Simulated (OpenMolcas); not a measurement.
**Fe³⁺: multiconfigurational calculation**

- system: Fe³⁺, among 3 point charges of −0.8 e at 1.94 Å, trigonal planar (D3h), whose field is part of the energies.
- method: state-averaged SS-CASPT2, IPEA shift 0.25, imaginary shift 0.1 hartree, closed shells 3s 3p correlated, active space 5 electrons in the shell 3d, basis ANO-RCC-VTZP, DKH2 scalar Hamiltonian, spin-orbit coupling by RASSI with atomic mean-field integrals (OpenMolcas)

## The input
```
&GATEWAY
Coord
1

Fe 0.0 0.0 0.0
Basis=ANO-RCC-VTZP
Group=NoSym
NoMove
AngMom=0.0 0.0 0.0
AMFI
XField
3 Angstrom 0
1.940000 0.000000 0.000000 -0.800000
-0.970000 1.680089 0.000000 -0.800000
-0.970000 -1.680089 0.000000 -0.800000
&SEWARD
&RASSCF
FileOrb=start.orb
Symmetry=1
Spin=6
nActEl=5 0 0
Inactive=9
Ras2=5
CIRoot=1 1 1
SDav=1
CIMx=300
Iter=120 100
PrWF=0.3
OrbListing=Nothing
MaxOrb=0
>>> COPY $Project.JobIph JOB001
&RASSCF
FileOrb=start.orb
Symmetry=1
Spin=4
nActEl=5 0 0
Inactive=9
Ras2=5
CIRoot=24 24 1
SDav=24
CIMx=300
Iter=120 100
PrWF=0.3
OrbListing=Nothing
MaxOrb=0
>>> COPY $Project.JobIph JOB002
&RASSCF
FileOrb=start.orb
Symmetry=1
Spin=2
nActEl=5 0 0
Inactive=9
Ras2=5
CIRoot=75 75 1
SDav=75
CIMx=300
Iter=120 100
PrWF=0.3
OrbListing=Nothing
MaxOrb=0
>>> COPY $Project.JobIph JOB003
&RASSI
NrOfJobIphs=3 1 24 75
1
1 2 3 4 5 6 7 8 9 10 11 12 13 14 15 16 17 18 19 20 21 22 23 24
1 2 3 4 5 6 7 8 9 10 11 12 13 14 15 16 17 18 19 20 21 22 23 24 25 26 27
28 29 30 31 32 33 34 35 36 37 38 39 40 41 42 43 44 45 46 47 48 49 50 51
52 53 54 55 56 57 58 59 60 61 62 63 64 65 66 67 68 69 70 71 72 73 74 75
IphNames
JOB001
JOB002
JOB003
EJob
SpinOrbit
DIPRint=1.0
SOCoupling=1000.0
Subsets=2
Property=9
'ANGMOM' 1 'ANGMOM' 2 'ANGMOM' 3 'MLTPL  1' 1 'MLTPL  1' 2 'MLTPL  1' 3
'AMFI' 1 'AMFI' 2 'AMFI' 3
SOProperty=3
'ANGMOM' 1 'ANGMOM' 2 'ANGMOM' 3
>>> COPY JOB001 $Project.JobIph
&CASPT2
Multistate=1 1
Frozen=5
IPEA=0.25
Imaginary=0.1
MaxIter=60
WThr=0.0 0.3 0.05
PrWF=0.5
NoMix
>>> COPY JOB002 $Project.JobIph
&CASPT2
Multistate=24 1 2 3 4 5 6 7 8 9 10 11 12 13 14 15 16 17 18 19 20 21 22
23 24
NoMult
Frozen=5
IPEA=0.25
Imaginary=0.1
MaxIter=60
WThr=0.0 0.3 0.05
PrWF=0.5
NoMix
>>> COPY JOB003 $Project.JobIph
&CASPT2
Multistate=75 1 2 3 4 5 6 7 8 9 10 11 12 13 14 15 16 17 18 19 20 21 22
23 24 25 26 27 28 29 30 31 32 33 34 35 36 37 38 39 40 41 42 43 44 45 46
47 48 49 50 51 52 53 54 55 56 57 58 59 60 61 62 63 64 65 66 67 68 69 70
71 72 73 74 75
NoMult
Frozen=5
IPEA=0.25
Imaginary=0.1
MaxIter=60
WThr=0.0 0.3 0.05
PrWF=0.5
NoMix
```

The file start.orb holds starting orbitals from an earlier step. A driver script formed the levels outside the program, from RASSI's spin-orbit matrix and the CASPT2 energies (for multi-state variants, the effective Hamiltonian), averaged over the components of each term or state. The log and the time are those of the CASPT2 step.

Launched with:
```bash
OMP_NUM_THREADS=1 MOLCAS_MEM=1689 MOLCAS_PROJECT=a pymolcas a.inp > a.log  # once for each step of the input, in one work folder
```

## The program's output (extracts)
```
--- CASPT2 ---
Orbital specifications:
      -----------------------

      Symmetry species                           1
                                                 a
      Frozen orbitals                            5
      Inactive orbitals                          4
      Active orbitals                            5
      Secondary orbitals                        45
      Deleted orbitals                           0
      Number of basis functions                 59
Type of calculation                        SS-CASPT2
      Fock operator                              state-specific
      IPEA shift                                 0.25
      Real shift                                 0.00
      Imaginary shift                            0.10
      The input orbitals will be transformed to quasi-canonical
Reference energy:       -1271.4499773882
      E2 (Non-variational):      -0.3737396160
      Shift correction:          -0.0000657809
      E2 (Variational):          -0.3738053969
      Total energy:           -1271.8237827852
      Residual norm:              0.0000009885
      Reference weight:           0.95763
      Contributions to the CASPT2 correlation energy
      Active & Virtual Only:         -0.0729426731
      One Inactive Excited:          -0.1970057756
      Two Inactive Excited:          -0.1037911674
::    CASPT2 Root  1     Total energy:  -1271.82378279
--- CASPT2 ---
Orbital specifications:
      -----------------------

      Symmetry species                           1
                                                 a
      Frozen orbitals                            5
      Inactive orbitals                          4
      Active orbitals                            5
      Secondary orbitals                        45
      Deleted orbitals                           0
      Number of basis functions                 59
Type of calculation                        SS-CASPT2
      Fock operator                              state-specific
      IPEA shift                                 0.25
      Real shift                                 0.00
      Imaginary shift                            0.10
      The input orbitals will be transformed to quasi-canonical
Reference energy:       -1271.2818691723
      E2 (Non-variational):      -0.3914156022
      Shift correction:          -0.0000753867
      E2 (Variational):          -0.3914909888
      Total energy:           -1271.6733601611
      Residual norm:              0.0000002844
      Reference weight:           0.95450
      Contributions to the CASPT2 correlation energy
      Active & Virtual Only:         -0.0823567626
      One Inactive Excited:          -0.2061387455
      Two Inactive Excited:          -0.1029200940
Reference energy:       -1271.2818602339
      E2 (Non-variational):      -0.3914102816
      Shift correction:          -0.0000752850
      E2 (Variational):          -0.3914855666
      Total energy:           -1271.6733458006
      Residual norm:              0.0000002845
      Reference weight:           0.95451
      Contributions to the CASPT2 correlation energy
      Active & Virtual Only:         -0.0823514421
      One Inactive Excited:          -0.2061386459
      Two Inactive Excited:          -0.1029201936
::    CASPT2 Root  1     Total energy:  -1271.67336016
::    CASPT2 Root  2     Total energy:  -1271.67334580
::    CASPT2 Root  3     Total energy:  -1271.67310238
::    CASPT2 Root  4     Total energy:  -1271.67304440
::    CASPT2 Root  5     Total energy:  -1271.67267191
::    CASPT2 Root  6     Total energy:  -1271.67267186
::    CASPT2 Root  7     Total energy:  -1271.67186002
::    CASPT2 Root  8     Total energy:  -1271.67137155
::    CASPT2 Root  9     Total energy:  -1271.67151603
::    CASPT2 Root 10     Total energy:  -1271.65815832
::    CASPT2 Root 11     Total energy:  -1271.65815835
::    CASPT2 Root 12     Total energy:  -1271.65429117
::    CASPT2 Root 13     Total energy:  -1271.64383067
::    CASPT2 Root 14     Total energy:  -1271.64370865
::    CASPT2 Root 15     Total energy:  -1271.63938907
::    CASPT2 Root 16     Total energy:  -1271.63698139
::    CASPT2 Root 17     Total energy:  -1271.63698127
::    CASPT2 Root 18     Total energy:  -1271.57470164
::    CASPT2 Root 19     Total energy:  -1271.57262658
::    CASPT2 Root 20     Total energy:  -1271.57262663
::    CASPT2 Root 21     Total energy:  -1271.57170498
::    CASPT2 Root 22     Total energy:  -1271.57169678
::    CASPT2 Root 23     Total energy:  -1271.57023548
::    CASPT2 Root 24     Total energy:  -1271.57035193
--- CASPT2 ---
Orbital specifications:
      -----------------------

      Symmetry species                           1
                                                 a
      Frozen orbitals                            5
      Inactive orbitals                          4
      Active orbitals                            5
      Secondary orbitals                        45
      Deleted orbitals                           0
      Number of basis functions                 59
Type of calculation                        SS-CASPT2
      Fock operator                              state-specific
      IPEA shift                                 0.25
      Real shift                                 0.00
      Imaginary shift                            0.10
      The input orbitals will be transformed to quasi-canonical
Reference energy:       -1271.2095415912
      E2 (Non-variational):      -0.3927675912
      Shift correction:          -0.0000748724
      E2 (Variational):          -0.3928424636
      Total energy:           -1271.6023840548
      Residual norm:              0.0000001325
      Reference weight:           0.95462
      Contributions to the CASPT2 correlation energy
      Active & Virtual Only:         -0.0813622444
      One Inactive Excited:          -0.2153985731
      Two Inactive Excited:          -0.0960067736
Reference energy:       -1271.2095415910
      E2 (Non-variational):      -0.3928536805
      Shift correction:          -0.0000749508
      E2 (Variational):          -0.3929286313
      Total energy:           -1271.6024702223
      Residual norm:              0.0000001319
      Reference weight:           0.95459
      Contributions to the CASPT2 correlation energy
      Active & Virtual Only:         -0.0813907722
      One Inactive Excited:          -0.2154498391
      Two Inactive Excited:          -0.0960130691
::    CASPT2 Root  1     Total energy:  -1271.60238405
::    CASPT2 Root  2     Total energy:  -1271.60247022
::    CASPT2 Root  3     Total energy:  -1271.60285570
::    CASPT2 Root  4     Total energy:  -1271.60285291
::    CASPT2 Root  5     Total energy:  -1271.60218917
::    CASPT2 Root  6     Total energy:  -1271.60218343
::    CASPT2 Root  7     Total energy:  -1271.60216784
::    CASPT2 Root  8     Total energy:  -1271.60224991
::    CASPT2 Root  9     Total energy:  -1271.60225281
::    CASPT2 Root 10     Total energy:  -1271.60227086
::    CASPT2 Root 11     Total energy:  -1271.60227086
::    CASPT2 Root 12     Total energy:  -1271.60341945
::    CASPT2 Root 13     Total energy:  -1271.60341961
::    CASPT2 Root 14     Total energy:  -1271.58526793
::    CASPT2 Root 15     Total energy:  -1271.58517906
::    CASPT2 Root 16     Total energy:  -1271.58573108
::    CASPT2 Root 17     Total energy:  -1271.58573214
::    CASPT2 Root 18     Total energy:  -1271.58646121
::    CASPT2 Root 19     Total energy:  -1271.58149377
::    CASPT2 Root 20     Total energy:  -1271.58150507
::    CASPT2 Root 21     Total energy:  -1271.57871569
::    CASPT2 Root 22     Total energy:  -1271.57775077
::    CASPT2 Root 23     Total energy:  -1271.57775075
::    CASPT2 Root 24     Total energy:  -1271.57398549
::    CASPT2 Root 25     Total energy:  -1271.57398272
::    CASPT2 Root 26     Total energy:  -1271.56321820
::    CASPT2 Root 27     Total energy:  -1271.56321428
::    CASPT2 Root 28     Total energy:  -1271.56252653
::    CASPT2 Root 29     Total energy:  -1271.56252759
::    CASPT2 Root 30     Total energy:  -1271.56162375
```

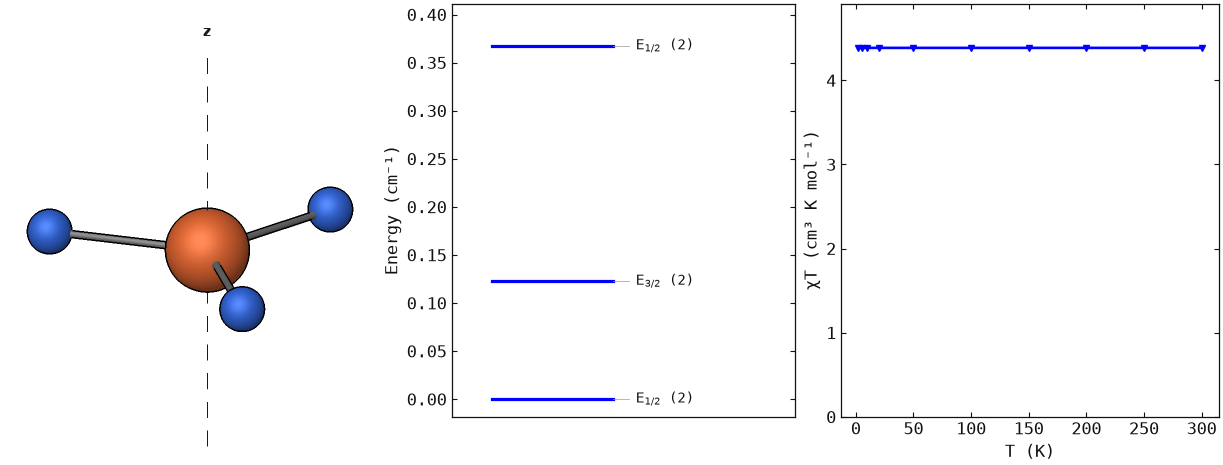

Fig. 1: Fe³⁺ (3d⁵) among 3 point charges of −0.8 e at 1.94 Å, arranged as: trigonal planar (D3h), with its levels and susceptibility. Labels give the representation in O, Td, D4 or D3 as the site allows (double group for half-integer spin) where it could be assigned and, in brackets, the degeneracy; spin-free states, where drawn, share the zero of the spin-orbit levels. Powder susceptibility by Van Vleck's formula. The ground level is E₁/₂, a Kramers doublet, 100 % from states of spin multiplicity 6. Its principal g values are 2.00, 6.01 and 6.01, easy-plane. The next level lies at 0.12 cm⁻¹ (E₃/₂). χT is 4.38 cm³ K mol⁻¹ at 2 K and 4.39 at 300 K, an effective moment of 5.92 μB.

## Key numbers

| quantity | value |
| --- | --- |
| outcome | converged |
| energy of the lowest spin-free term | −1271.82378 hartree |
| energy of the lowest spin-orbit level | −1271.82393 hartree |
| CASPT2 correlation energy | −0.3738 hartree |
| largest spread among components of a term | 31.7 cm⁻¹ |
| lowest reference weight | 0.945 |
| hardware | 1 thread of Arm Neoverse V2, 24 GiB of memory available, shared host |
| wall time | 22 s |

## Notes

Limits: point charges lack covalency, field too small at true ligand charges; small active space favours high spin, ground spin may be wrong.
